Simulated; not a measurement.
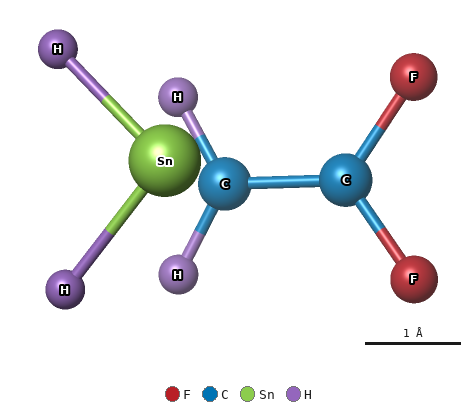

The input geometry (ball-and-stick view, seen at a tilt). Sticks mark near contacts. Bond lengths as drawn: C–C 1.33 Å, C–F 1.30 Å, C–H 1.08 Å and H–Sn 1.77 Å.

# Molecular dynamics, with input and output: C2H4F2Sn (part 1 of 2)

System: C2H4F2Sn.
Method: RKS revPBE-d3bj/def2-SVP.

The geometry comes from this level: PBE0-D4/def2-TZVP.

**Input**
```yaml
crystal:
  periodic: [false, false, false]
  atoms:
    - {symbol: F, position_ang: [2.268226, -0.156599, -0.135240]}
    - {symbol: C, position_ang: [1.113926, -0.277750, -0.726928]}
    - {symbol: F, position_ang: [1.084517, -1.359676, -1.452112]}
    - {symbol: C, position_ang: [0.124755, 0.610333, -0.649172]}
    - {symbol: Sn, position_ang: [-0.783446, -0.886705, 1.517184]}
    - {symbol: H, position_ang: [0.270509, 1.519142, -0.086325]}
    - {symbol: H, position_ang: [-0.766180, 0.466214, -1.240309]}
    - {symbol: H, position_ang: [-2.286675, -0.718341, 0.591270]}
    - {symbol: H, position_ang: [-0.937233, 0.757180, 2.164631]}
basis:
  gaussian: {orbitals: def2-SVP}
hamiltonian: {xc: {name: revPBE}, dispersion: d3bj}
md: {timestep: 0.5 fs, n_steps: 30, ensemble: nvt_langevin, temperature: 1500, initial_velocities: maxwell_boltzmann, friction: 0.01, seed: 387}
```

Command:
```bash
dft run in.yaml --threads 4 --pin off --events-out ev --progress --plain --max-ram 10444MiB
```

**Log**
```
Functional definition: revPBE
  name "revPBE"
  cite "Zhang & Yang, Phys. Rev. Lett. 80, 890 (1998) doi:10.1103/PhysRevLett.80.890"
  cite "Perdew, Burke & Ernzerhof, Phys. Rev. Lett. 77, 3865 (1996) doi:10.1103/PhysRevLett.77.3865"
  parameter kappa = 1.245
  parameter beta = 0.06672455060314922
  exchange = pbe_x(kappa = kappa, mu = beta*pi^2/3)
  correlation = pbe_c(beta = beta)
1135 factors; their error is unknown
mean field evaluation 1: about -13389.0120 eV, gradient 5.1e1 eV
mean field evaluation 2: about -13377.4566 eV, gradient 7.6e1 eV
mean field evaluation 4: about -13395.5324 eV, gradient 4.7e0 eV
mean field evaluation 8: about -13395.5808 eV, gradient 1.6e-1 eV
mean field evaluation 16: about -13395.5333 eV, gradient 4.6e-4 eV
mean field -13395.53331142 eV, -492.2767693762 hartree, gradient 3.1e-5 eV, S^2 0.000000; 0 other end points of the search recorded, 0 dependent functions left out
the calculation of the forces begins
reference -13395.53335429 eV, -492.2767709517 hartree; 28, 28 occupied and 74, 74 virtual orbitals, 1135 factors
md step     0: t =     0.00 fs  T =  1333.3 K  F+E_penalty+E_count = -13396.00695638 eV  E_kin = 1.551120 eV  (28 SCF iters)
these checks for a lower state are left out or cut short: starts, cluster_reference, orbital_swaps, neighbouring_geometries, increment
1135 factors; their error is unknown
mean field -13395.51208862 eV, -492.2759894527 hartree, gradient 8.6e-6 eV, S^2 0.000000; 0 other end points of the search recorded, 0 dependent functions left out
the calculation of the forces begins
reference -13395.51213154 eV, -492.2759910299 hartree; 28, 28 occupied and 74, 74 virtual orbitals, 1135 factors
md step     1: t =     0.50 fs  T =  1313.4 K  F+E_penalty+E_count = -13395.98640112 eV  E_kin = 1.527946 eV  (30 SCF iters, 3 dispersion substeps)
[... from here on the SCF iterations and repeated set-up lines of each step are left out, up to the last step ...]
md step     2: t =     1.00 fs  T =  1267.9 K  F+E_penalty+E_count = -13395.93217927 eV  E_kin = 1.475002 eV  (30 SCF iters, 3 dispersion substeps)
md step     3: t =     1.50 fs  T =  1206.9 K  F+E_penalty+E_count = -13395.85645144 eV  E_kin = 1.403998 eV  (30 SCF iters, 3 dispersion substeps)
md step     4: t =     2.00 fs  T =  1091.3 K  F+E_penalty+E_count = -13395.77841763 eV  E_kin = 1.269562 eV  (30 SCF iters, 3 dispersion substeps)
md step     5: t =     2.50 fs  T =  1005.6 K  F+E_penalty+E_count = -13395.70883468 eV  E_kin = 1.169808 eV  (31 SCF iters, 3 dispersion substeps)
md step     6: t =     3.00 fs  T =   988.1 K  F+E_penalty+E_count = -13395.64084536 eV  E_kin = 1.149483 eV  (30 SCF iters, 3 dispersion substeps)
md step     7: t =     3.50 fs  T =   949.8 K  F+E_penalty+E_count = -13395.56487351 eV  E_kin = 1.104924 eV  (30 SCF iters, 3 dispersion substeps)
md step     8: t =     4.00 fs  T =   876.9 K  F+E_penalty+E_count = -13395.48500242 eV  E_kin = 1.020170 eV  (30 SCF iters, 3 dispersion substeps)
md step     9: t =     4.50 fs  T =   846.9 K  F+E_penalty+E_count = -13395.40442297 eV  E_kin = 0.985243 eV  (30 SCF iters, 3 dispersion substeps)
md step    10: t =     5.00 fs  T =   764.3 K  F+E_penalty+E_count = -13395.33026428 eV  E_kin = 0.889167 eV  (30 SCF iters, 3 dispersion substeps)
md step    11: t =     5.50 fs  T =   709.9 K  F+E_penalty+E_count = -13395.27627518 eV  E_kin = 0.825864 eV  (31 SCF iters, 3 dispersion substeps)
md step    12: t =     6.00 fs  T =   614.2 K  F+E_penalty+E_count = -13395.24400713 eV  E_kin = 0.714543 eV  (31 SCF iters, 3 dispersion substeps)
md step    13: t =     6.50 fs  T =   576.0 K  F+E_penalty+E_count = -13395.23485498 eV  E_kin = 0.670059 eV  (31 SCF iters, 3 dispersion substeps)
md step    14: t =     7.00 fs  T =   585.5 K  F+E_penalty+E_count = -13395.24467395 eV  E_kin = 0.681086 eV  (31 SCF iters, 3 dispersion substeps)
md step    15: t =     7.50 fs  T =   585.4 K  F+E_penalty+E_count = -13395.27110391 eV  E_kin = 0.680970 eV  (32 SCF iters, 3 dispersion substeps)
md step    16: t =     8.00 fs  T =   632.4 K  F+E_penalty+E_count = -13395.31176173 eV  E_kin = 0.735656 eV  (32 SCF iters, 3 dispersion substeps)
md step    17: t =     8.50 fs  T =   664.1 K  F+E_penalty+E_count = -13395.36312556 eV  E_kin = 0.772545 eV  (32 SCF iters, 3 dispersion substeps)
md step    18: t =     9.00 fs  T =   757.5 K  F+E_penalty+E_count = -13395.41919712 eV  E_kin = 0.881212 eV  (29 SCF iters, 3 dispersion substeps)
md step    19: t =     9.50 fs  T =   835.0 K  F+E_penalty+E_count = -13395.46536040 eV  E_kin = 0.971365 eV  (32 SCF iters, 3 dispersion substeps)
md step    20: t =    10.00 fs  T =   839.1 K  F+E_penalty+E_count = -13395.49546769 eV  E_kin = 0.976189 eV  (32 SCF iters, 3 dispersion substeps)
md step    21: t =    10.50 fs  T =   866.9 K  F+E_penalty+E_count = -13395.51132062 eV  E_kin = 1.008498 eV  (31 SCF iters, 3 dispersion substeps)
md step    22: t =    11.00 fs  T =   877.0 K  F+E_penalty+E_count = -13395.51685047 eV  E_kin = 1.020211 eV  (31 SCF iters, 3 dispersion substeps)
md step    23: t =    11.50 fs  T =   803.4 K  F+E_penalty+E_count = -13395.51589586 eV  E_kin = 0.934675 eV  (30 SCF iters, 3 dispersion substeps)
md step    24: t =    12.00 fs  T =   784.4 K  F+E_penalty+E_count = -13395.51881487 eV  E_kin = 0.912540 eV  (32 SCF iters, 3 dispersion substeps)
md step    25: t =    12.50 fs  T =   793.6 K  F+E_penalty+E_count = -13395.53307921 eV  E_kin = 0.923249 eV  (32 SCF iters, 3 dispersion substeps)
md step    26: t =    13.00 fs  T =   782.1 K  F+E_penalty+E_count = -13395.55181219 eV  E_kin = 0.909849 eV  (33 SCF iters, 3 dispersion substeps)
md step    27: t =    13.50 fs  T =   796.1 K  F+E_penalty+E_count = -13395.56339541 eV  E_kin = 0.926091 eV  (33 SCF iters, 3 dispersion substeps)
md step    28: t =    14.00 fs  T =   778.0 K  F+E_penalty+E_count = -13395.55394461 eV  E_kin = 0.905109 eV  (33 SCF iters, 3 dispersion substeps)
md step    29: t =    14.50 fs  T =   748.1 K  F+E_penalty+E_count = -13395.52003818 eV  E_kin = 0.870287 eV  (33 SCF iters, 3 dispersion substeps)
these checks for a lower state are left out or cut short: starts, cluster_reference, orbital_swaps, neighbouring_geometries, increment
1135 factors; their error is unknown
mean field -13394.99231372 eV, -492.2568880775 hartree, gradient 1.3e-5 eV, S^2 0.000000; 0 other end points of the search recorded, 0 dependent functions left out
the calculation of the forces begins
reference -13394.99235739 eV, -492.2568896822 hartree; 28, 28 occupied and 74, 74 virtual orbitals, 1135 factors
1135 factors; their error is unknown
mean field evaluation 256: about -13394.9914 eV, gradient 4.5e0 eV
mean field -13394.99231372 eV, -492.2568880775 hartree, gradient 1.4e-5 eV, S^2 0.000000; 1 other end points of the search recorded, 0 dependent functions left out
the calculation of the forces begins
reference -13394.99235739 eV, -492.2568896822 hartree; 28, 28 occupied and 74, 74 virtual orbitals, 1135 factors
md step    30: t =    15.00 fs  T =   716.9 K  F+E_penalty+E_count = -13395.46301303 eV  E_kin = 0.833966 eV  (30 SCF iters, 3 dispersion substeps)
```

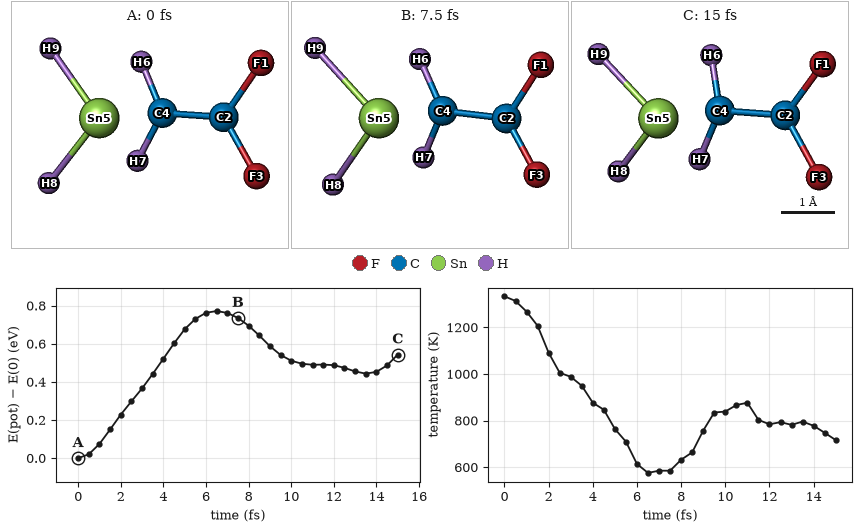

Frames of the molecular dynamics (ball-and-stick, seen at a tilt) above the curves, on which the letters mark them. The trajectory kept here has 31 frames over 15 fs. The temperature starts at 1333 K, ranges from 576 to 1333 K and averages 766 K over the second half. The potential energy ends 0.544 eV above its first value. After an unweighted best fit of the last frame on the first, the root-mean-square displacement is 0.21 Å, and H9 has moved furthest (0.39 Å).

```
Total energy: -13395.46305670 eV, -492.2741875628 hartree
Atom 0 at     2.244768    -0.031925    -0.184833 Å, force     0.619452     1.012703     0.445614 eV/Å
Atom 1 at     1.108896    -0.088290    -0.818549 Å, force    -0.899462    -3.132370    -0.413539 eV/Å
Atom 2 at     1.146301    -1.369439    -1.435559 Å, force    -0.875452     2.631543     0.458176 eV/Å
Atom 3 at     0.017834     0.750289    -0.670912 Å, force     1.452894    -0.613139    -1.436972 eV/Å
Atom 4 at    -0.790168    -0.936542     1.531898 Å, force     0.189310    -0.435106    -0.256145 eV/Å
Atom 5 at     0.352841     1.698918    -0.205930 Å, force    -0.665551    -0.035946    -0.039017 eV/Å
Atom 6 at    -0.817101     0.653485    -1.427294 Å, force     0.643869     0.187297     1.018227 eV/Å
Atom 7 at    -2.058711    -0.469584     0.394222 Å, force    -0.503182    -0.257154    -0.222118 eV/Å
Atom 8 at    -1.237870     0.533520     2.359528 Å, force     0.038121     0.642172     0.445776 eV/Å
Dipole moment:     0.175964     0.279667    -0.271359 e Å
```

**Trajectory as extended XYZ (Å, eV, eV/Å), 31 frames, from step=0 to step=30**
```
9
Properties=species:S:1:pos:R:3:forces:R:3 step=0 time_fs=0.0 energy=-13396.00696 temperature=1333.3
F     2.2682   -0.1566   -0.1352    0.8831   0.1794   0.4994
C     1.1139   -0.2777   -0.7269    0.4499  -0.3705  -0.0646
F     1.0845   -1.3597   -1.4521   -0.1080  -0.8289  -0.6032
C     0.1248    0.6103   -0.6492   -0.6558   0.6134   0.0292
Sn   -0.7834   -0.8867    1.5172    0.2350  -0.4565   0.2269
H     0.2705    1.5191   -0.0863    0.0619   0.5416   0.2920
H    -0.7662    0.4662   -1.2403   -0.5109  -0.0399  -0.3456
H    -2.2867   -0.7183    0.5913   -0.3072   0.0391  -0.1684
H    -0.9372    0.7572    2.1646   -0.0481   0.3224   0.1343
9
Properties=species:S:1:pos:R:3:forces:R:3 step=1 time_fs=0.5 energy=-13395.98640 temperature=1313.4
F     2.2636   -0.1523   -0.1393    1.0641   0.1582   0.5665
C     1.1142   -0.2789   -0.7359    0.3298   0.1933   0.3006
F     1.0859   -1.3557   -1.4477   -0.1478  -1.2362  -0.9188
C     0.1268    0.6124   -0.6459   -1.0364  -0.0215  -0.6092
Sn   -0.7831   -0.8885    1.5183   -0.0130  -0.2499   0.1080
H     0.2496    1.5197   -0.1090    0.2700   1.0878   0.7008
H    -0.7597    0.4850   -1.2583   -0.3383  -0.0994  -0.2118
H    -2.2890   -0.7034    0.5521   -0.1028  -0.0083  -0.0178
H    -0.9545    0.7679    2.1715   -0.0256   0.1760   0.0817
9
Properties=species:S:1:pos:R:3:forces:R:3 step=2 time_fs=1.0 energy=-13395.93218 temperature=1267.9
F     2.2585   -0.1478   -0.1437    1.2682   0.1376   0.6449
C     1.1145   -0.2800   -0.7447    0.1785   0.8002   0.6692
F     1.0875   -1.3515   -1.4441   -0.1889  -1.6714  -1.2443
C     0.1286    0.6145   -0.6424   -1.4067  -0.6499  -1.2410
Sn   -0.7830   -0.8904    1.5194   -0.2349  -0.0480  -0.0073
H     0.2287    1.5218   -0.1304    0.4498   1.6122   1.0700
H    -0.7544    0.5028   -1.2760   -0.1401  -0.1605  -0.0496
H    -2.2920   -0.6872    0.5157    0.0745  -0.0580   0.1227
H    -0.9712    0.7789    2.1769   -0.0004   0.0378   0.0355
9
Properties=species:S:1:pos:R:3:forces:R:3 step=3 time_fs=1.5 energy=-13395.85645 temperature=1206.9
F     2.2534   -0.1434   -0.1478    1.4783   0.1218   0.7282
C     1.1149   -0.2808   -0.7533    0.0143   1.4378   1.0473
F     1.0891   -1.3471   -1.4405   -0.2292  -2.1410  -1.5846
C     0.1299    0.6166   -0.6394   -1.6920  -1.1102  -1.7397
Sn   -0.7828   -0.8926    1.5205   -0.4306   0.1450  -0.1180
H     0.2088    1.5278   -0.1500    0.5845   1.9722   1.3206
H    -0.7484    0.5195   -1.2939    0.0222  -0.2278   0.1000
H    -2.2952   -0.6703    0.4816    0.2268  -0.1079   0.2524
H    -0.9873    0.7886    2.1836    0.0256  -0.0899  -0.0062
9
Properties=species:S:1:pos:R:3:forces:R:3 step=4 time_fs=2.0 energy=-13395.77842 temperature=1091.3
F     2.2485   -0.1390   -0.1509    1.6671   0.1102   0.8037
C     1.1155   -0.2809   -0.7615   -0.1293   2.0269   1.4017
F     1.0909   -1.3433   -1.4368   -0.2668  -2.5825  -1.8996
C     0.1308    0.6185   -0.6369   -1.9346  -1.2492  -2.0630
Sn   -0.7827   -0.8947    1.5216   -0.6033   0.3247  -0.2218
H     0.1906    1.5392   -0.1661    0.6736   2.0316   1.3934
H    -0.7429    0.5368   -1.3123    0.1838  -0.2992   0.2594
H    -2.2981   -0.6525    0.4496    0.3564  -0.1576   0.3708
H    -1.0046    0.7960    2.1933    0.0530  -0.2049  -0.0447
9
Properties=species:S:1:pos:R:3:forces:R:3 step=5 time_fs=2.5 energy=-13395.70883 temperature=1005.6
F     2.2441   -0.1349   -0.1537    1.8278   0.1049   0.8717
C     1.1159   -0.2801   -0.7692   -0.2383   2.5167   1.7034
F     1.0929   -1.3402   -1.4336   -0.3036  -2.9581  -2.1664
C     0.1312    0.6206   -0.6349   -2.1652  -1.0116  -2.2145
Sn   -0.7829   -0.8967    1.5226   -0.7614   0.4946  -0.3199
H     0.1758    1.5565   -0.1775    0.7239   1.7356   1.2788
H    -0.7384    0.5544   -1.3319    0.3630  -0.3641   0.4468
H    -2.3022   -0.6351    0.4189    0.4724  -0.2067   0.4816
H    -1.0234    0.8021    2.2044    0.0814  -0.3113  -0.0815
9
Properties=species:S:1:pos:R:3:forces:R:3 step=6 time_fs=3.0 energy=-13395.64084 temperature=988.1
F     2.2406   -0.1311   -0.1569    1.9471   0.1097   0.9274
C     1.1158   -0.2781   -0.7762   -0.2747   2.8775   1.9478
F     1.0948   -1.3376   -1.4307   -0.3459  -3.2564  -2.3796
C     0.1313    0.6227   -0.6331   -2.4273  -0.4770  -2.2676
Sn   -0.7830   -0.8987    1.5234   -0.9100   0.6552  -0.4131
H     0.1647    1.5792   -0.1855    0.7511   1.1741   1.0383
H    -0.7355    0.5713   -1.3526    0.5704  -0.4178   0.6752
H    -2.3071   -0.6174    0.3893    0.5771  -0.2576   0.5846
H    -1.0441    0.8076    2.2139    0.1122  -0.4079  -0.1130
9
Properties=species:S:1:pos:R:3:forces:R:3 step=7 time_fs=3.5 energy=-13395.56487 temperature=949.8
F     2.2378   -0.1274   -0.1605    2.0341   0.1218   0.9694
C     1.1152   -0.2750   -0.7827   -0.2480   3.0974   2.1286
F     1.0966   -1.3355   -1.4282   -0.3911  -3.4595  -2.5287
C     0.1312    0.6251   -0.6310   -2.7072   0.1517  -2.3072
Sn   -0.7831   -0.9008    1.5241   -1.0442   0.8156  -0.4931
H     0.1574    1.6042   -0.1918    0.7629   0.5387   0.7710
H    -0.7337    0.5849   -1.3732    0.7839  -0.4510   0.9261
H    -2.3105   -0.5983    0.3603    0.6629  -0.3104   0.6763
H    -1.0664    0.8137    2.2222    0.1468  -0.5042  -0.1426
9
Properties=species:S:1:pos:R:3:forces:R:3 step=8 time_fs=4.0 energy=-13395.48500 temperature=876.9
F     2.2352   -0.1236   -0.1642    2.1282   0.1426   1.0117
C     1.1150   -0.2710   -0.7891   -0.2586   3.2391   2.2492
F     1.0982   -1.3340   -1.4262   -0.4312  -3.5885  -2.6249
C     0.1302    0.6276   -0.6296   -2.9001   0.7701  -2.3095
Sn   -0.7832   -0.9032    1.5248   -1.1506   0.9670  -0.5521
H     0.1530    1.6306   -0.1977    0.7602  -0.1084   0.5071
H    -0.7329    0.5943   -1.3911    0.9497  -0.4661   1.1406
H    -2.3110   -0.5799    0.3340    0.7214  -0.3584   0.7496
H    -1.0878    0.8197    2.2306    0.1810  -0.5973  -0.1717
9
Properties=species:S:1:pos:R:3:forces:R:3 step=9 time_fs=4.5 energy=-13395.40442 temperature=846.9
F     2.2325   -0.1194   -0.1677    2.2430   0.1727   1.0639
C     1.1156   -0.2665   -0.7949   -0.3556   3.3465   2.3130
F     1.1001   -1.3326   -1.4244   -0.4631  -3.6637  -2.6824
C     0.1277    0.6300   -0.6287   -2.9640   1.3211  -2.2692
Sn   -0.7832   -0.9057    1.5253   -1.2351   1.1035  -0.5940
H     0.1506    1.6571   -0.2020    0.7440  -0.7250   0.2632
H    -0.7330    0.6012   -1.4050    1.0573  -0.4713   1.2981
H    -2.3092   -0.5643    0.3104    0.7597  -0.4001   0.8080
H    -1.1090    0.8250    2.2401    0.2139  -0.6837  -0.2007
```

Cost: the run behind this (9 atoms in its input) needed 30 s of wall time on 4 threads of Arm Neoverse V1. The host was shared, and the program was a development build.
